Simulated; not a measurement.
# H_i (bond centre, by S) (+1) in a 54-atom cell of ZnS (F-43m), part 2 of 2

One charge state (+1) of a hydrogen interstitial in ZnS (F-43m), run in a cell of 54 host atoms with 1 H put in.

Plane-wave PAW DFT, r2SCAN; relaxation and single points of a defect supercell at fixed charge in a uniform background.

So far: Starting point; Geometry, r2SCAN.

**3. Single point**

Level of this step: plane-wave PAW DFT, r2SCAN; single point of a charged defect supercell on the structure relaxed with r2SCAN; PAW set soft_1.

Defect states can disperse in a cell of this size, so the energy is taken again at a 2×2×2 shifted mesh, on the relaxed structure. This run also reports how far each state near the gap is spread.

The sampling is now a 2×2×2 shifted mesh.

qp1.point/input.yaml

```yaml
crystal:
  checkpoint: "../qp1.relax.run"
  host: checkpoint
total_charge: 1
basis:
  ecutwfc: 500
  xc_grid: 2
hamiltonian:
  xc: r2scan
  pseudopotentials: { kind: paw, paw: { folder: soft_1 } }
kpoints:
  mp_grid: { grid: [2, 2, 2], shift: [0.5, 0.5, 0.5] }
scf:
  occupations: { method: fermi_dirac, width: 0.01 }
  max_iter: 100
output:
  forces: true
  eigenvalues: true
  charged_corrections:
    epsilon: 6.09
    static_epsilon: 9.21
    defect_position: [0.291667, 0.625, 0.625]
  eigenstates: { localisation: true }
  populations: true
  band_densities: [{ bands: [v1, v1] }, { bands: [c1, c1] }]
  write_density: true
  write_potential: true
  volumetric_format: npy
checkpoint:
  read: "../qp1.relax.run"
  write: "../qp1.point.run"
  compress: false
  write_wavefunctions: false
  write_every: 100000
```

On the command line:

```
$ dft run input.yaml --threads 4 --pin off --max-ram 15073MiB --backend cpu --events-out ev --progress --plain --runs-dir out
```

Numbers of over 12 decimals in the logs are rounded to 6 here.

What it wrote:

```text
[...]
crystal.checkpoint: the structure is that of <dir>, a `relax` run, at its step 9: its result, under r2scan at a charge of 1 e; 55 atoms read, 0 with a starting moment; crystal.structure_sha256 for this input is
[...]
Crystal: 55 atoms, lattice volume = 1057.178 Å³
Basis set: ecut = 500 eV, 26813 PW (Γ), exchange–correlation on 180×180×180 points (8 copies of the dense FFT grid, shifted against one another)
Bands: 298, of which v1, the nominal top of the filled ones, is band 243 counted from 1 (242 counted from 0)
Symmetry: 1 space group operations
[...]
k-points: 4 of 8 (time reversal used)
[...]
SCF iter   8: F=-114324.774399 eV  HF=-114324.774399 eV  |F-HF|=2.96e-8  |Δ(HF+E_count)|=   6.47e-8  Δρ=2.42e-6  dr2=3.55e-8  dr2_τ=7.30e-10  ethr=2.06e-11  ⟨swp⟩=21.2  Hψ=13897  notcnv=0
SCF 1 converged in 8 iterations: F = -114324.774399 eV  dr2 = 3.55e-8
[...]
SCF converged after 8 iterations
Free energy (F): -114324.774399 eV
[...]
Internal energy: -114324.774399 eV  (E = F + TS)
E sigma→0 (E₀):  -114324.774399 eV
Fermi energy:    7.111558 eV
[...]
--- Forces (eV/Å), atoms counted from 1 ---
  atom   1  Zn     0.02479180     0.02870814     0.02789706
  atom   2  S     -0.02046502    -0.02438342    -0.02524916
  [... 7 atoms left out ...]
  atom  10  S      0.00347591     0.00598734     0.00589208
  [... 1 atom left out ...]
  atom  12  S     -0.01860401    -0.01774295    -0.06336498
  [... 3 atoms left out ...]
  atom  16  S     -0.01763630    -0.06353512    -0.01849325
  atom  17  Zn     0.01622384     0.02727871     0.02838799
  [... 10 atoms left out ...]
  atom  28  S     -0.06471459    -0.01793402    -0.01874036
  atom  29  Zn     0.02909398     0.01431409     0.02862479
  [... 3 atoms left out ...]
  atom  33  Zn     0.02967764     0.03064798     0.01915103
  [... 1 atom left out ...]
  atom  35  Zn     0.01161521     0.00923914     0.01178419
  [... 16 atoms left out ...]
  atom  52  S     -0.03116770    -0.03806154    -0.02114684
  [... 2 atoms left out ...]
  atom  55  H      0.01214593     0.01219433     0.01070903
  max |Σ_I F_I| component: 9.46e-4 eV/Å
--- Charged-cell corrections in eV (Makov–Payne, q = +1.000 e, ε = 6.090 of the electrons, 9.210 with the ions) ---
[...]
E_corr1          = +0.335193  (monopole, q²α_M/2εL)
  F Makov-Payne    = n/a  (the rows are of the electrons' constant alone; dft place-levels tells what screens the charge)
[...]
--- Band table (eV) ---
[...]
[... further k-points left out ...]
--- Löwdin populations: 55 sites ---
  site symbol       q [e]
     0     Zn     10.6706
     1      S      7.1254
  [... 7 atoms left out ...]
     9      S      6.6043
  [... 1 atom left out ...]
    11      S      7.1110
  [... 3 atoms left out ...]
    15      S      7.1109
    16     Zn     10.6711
  [... 10 atoms left out ...]
    27      S      7.1109
    28     Zn     10.6711
  [... 3 atoms left out ...]
    32     Zn     10.6712
  [... 1 atom left out ...]
    34     Zn     10.7008
  [... 16 atoms left out ...]
    51      S      7.1209
  [... 2 atoms left out ...]
    54      H      0.9471
  spilling = 0.010491 (of n_electrons = 486.000000)
--- Band densities, each state counted as filled ---
  window                                       electrons  max residual (eV)  cut levels
  bands: [v1, v1]                               2.000000             2.0e-9           1
  bands: [c1, c1]                               2.000000             1.6e-4           0
```

Elapsed: 3.4 min, on 4 threads of Arm Neoverse V1, shared host; peak memory 7.1 GiB.

Under r2SCAN at a 2×2×2 shifted mesh the largest force component on this structure is 0.06 eV/Å.

From eigenstates.tsv, first k-point; energies on the run's zero. The participation number counts the atoms that a state is spread over, of 55; bands count from 0.

```
spin  band  energy (eV)  occupation  participation  largest share on  share
both   237        4.921        2.00           37.4               S26   0.04
both   238        5.041        2.00           38.7               S38   0.05
both   239        5.123        2.00           42.2               S32   0.04
both   240        5.123        2.00           42.2               S24   0.04
both   241        5.539        2.00           40.4               S42   0.04
both   242        5.539        2.00           40.5               S50   0.04
both   243        8.677        0.00           43.9              Zn35   0.07
both   244        8.973        0.00           10.4               S10   0.19
both   245        9.255        0.00           24.4              Zn35   0.15
both   246        9.551        0.00           41.0              Zn43   0.04
both   247        9.727        0.00           38.1               Zn9   0.07
```

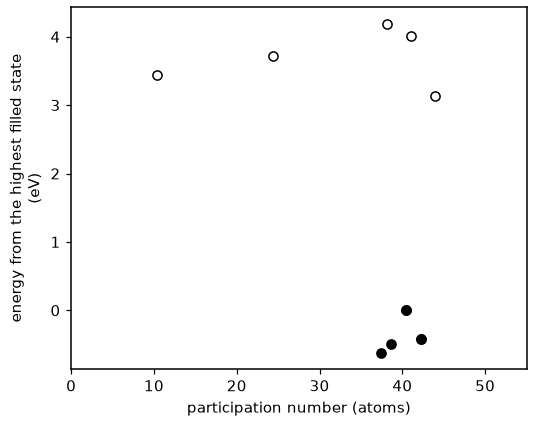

States next to the filling edge at the first k-point: energy against spread. Filled marks are occupied, open marks empty.

Under r2SCAN at the first k-point of a 2×2×2 shifted mesh, the highest filled state is spread over 40 of 55 atoms, and the lowest empty one, 3.14 eV above it, is spread over 44 of 55 atoms.

Löwdin populations of the atoms near the centre, and their excess over far atoms of the same element, which can also hold differences between inequivalent host sites (the log counts sites from 0):

```
atom  distance from the centre (Å)  electrons  excess
 H55                          0.19      0.947       -
 S10                          1.53      6.604  -0.522
Zn35                          1.88     10.701   0.029
 S16                          2.98      7.111  -0.015
 S12                          2.98      7.111  -0.015
 S28                          2.98      7.111  -0.015
Zn17                          3.10     10.671  -0.001
Zn29                          3.10     10.671  -0.001
```

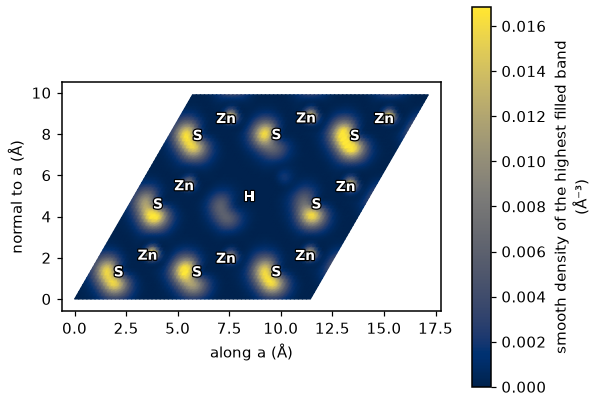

Smooth density of the highest filled band in the ac plane at fractional y = 0.625, through the centre, with atoms of S and Zn and H within 0.45 Å of it.

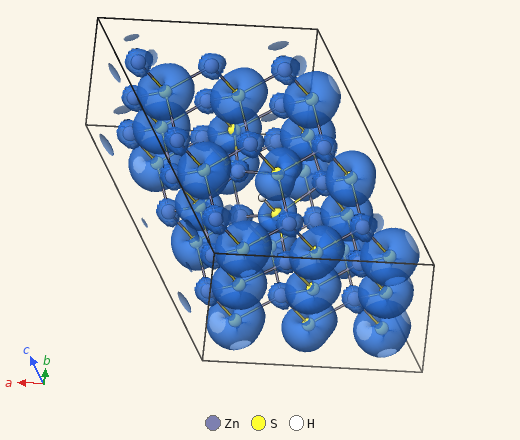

Surface of smooth density of the highest filled band = 0.0038 Å⁻³, which holds about 70 % of the integral of its size.

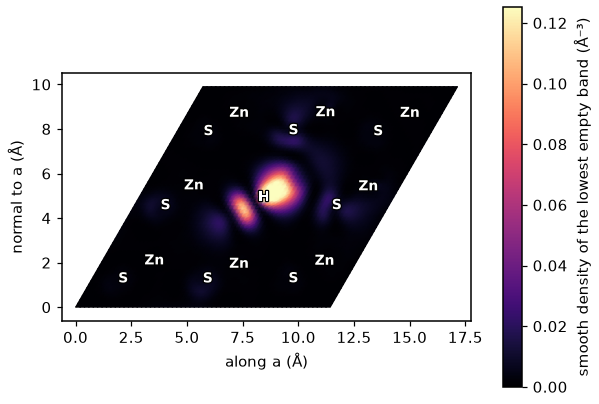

Smooth density of the lowest empty band in the ac plane at fractional y = 0.625, through the centre, with atoms of S and Zn and H within 0.45 Å of it.

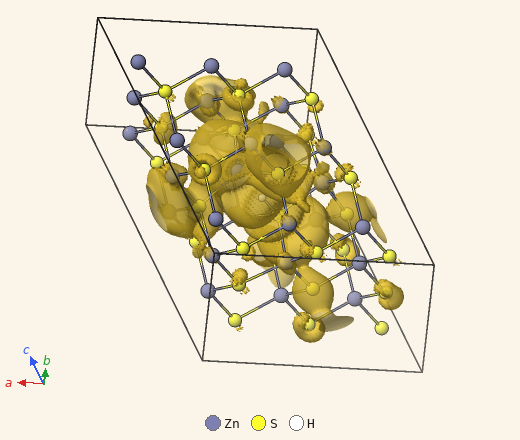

Surface of smooth density of the lowest empty band = 0.0026 Å⁻³, which holds about 70 % of the integral of its size.

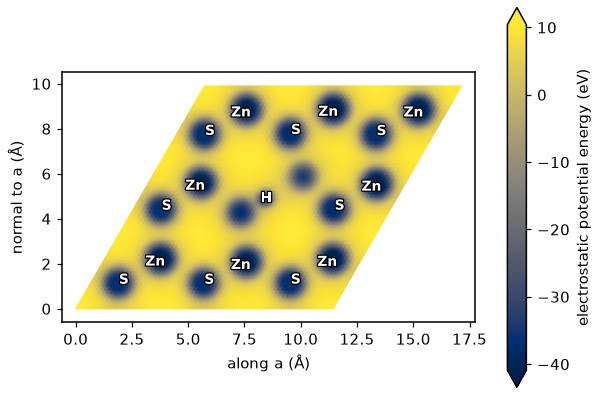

Electrostatic potential energy in the ac plane at fractional y = 0.625, through the centre, with atoms of S and Zn and H within 0.45 Å of it. With pseudopotentials it is smooth inside the atoms' cores, unlike the true potential.

**4. Results**

- charge: +1
- total moment: none, the run has no spin polarisation
- energy gained in the first finished relaxation of this state as set up: 4.92 eV, from the start as set up
- largest displacement from the places given at the start: 0.72 Å
- neighbours of H55: S 1.34, Zn 2.07, Zn 2.97, Zn 2.98, Zn 2.98, S 3.10, S 3.11, S 3.12 Å
- correction by place-levels, image charge and alignment (r2SCAN): 0.23 eV
- highest filled state at the first k-point: spread over 40 of 55 atoms
- lowest empty state at the first k-point: 3.14 eV above it, spread over 44 of 55 atoms

In words: At charge +1 the cell relaxes by 4.92 eV from its start (a figure that depends in part on that start) in its first finished relaxation; after the last one (r2SCAN) atoms stand up to 0.72 Å from the places given at the start; at the first k-point the highest filled state is spread over 40 of 55 atoms and the lowest empty one lies 3.14 eV above it. place-levels (r2SCAN) holds charge +1 at 0 μB, and puts (+1/0) at 2.44 eV above the valence top, with a gap of 2.70 eV. The energy fell by 4.917 eV from the randomly displaced start; against the sites as typed, Zn35 ends farthest off, by 0.72 Å, once the mean shift is taken out. Against a neutral run at the same places, place-levels reads the difference in charge as narrow (1.20 Å where it is widest against the cell, wide from 1.62 Å); the carrier so read can be that of either run. Keep in mind: r2SCAN makes the gap too small and tends to spread out bound carriers.

[Logs are printed without paths, hosts, clocks, repeated set-up lines and the standing remarks that a program may print on its own settings, such as how far it seeks lower states.]

[Hosts, paths, dates, database ids (printed as entryN), source tags and the programs' standing remarks are cut or masked in the printed files.]

[A defect's name tells the site on which it was built; relaxed atoms can leave that site.]

[For some hosts the program warned that the k-mesh of the response run may be too coarse for force constants and the static dielectric constant; such warnings are not shown here.]
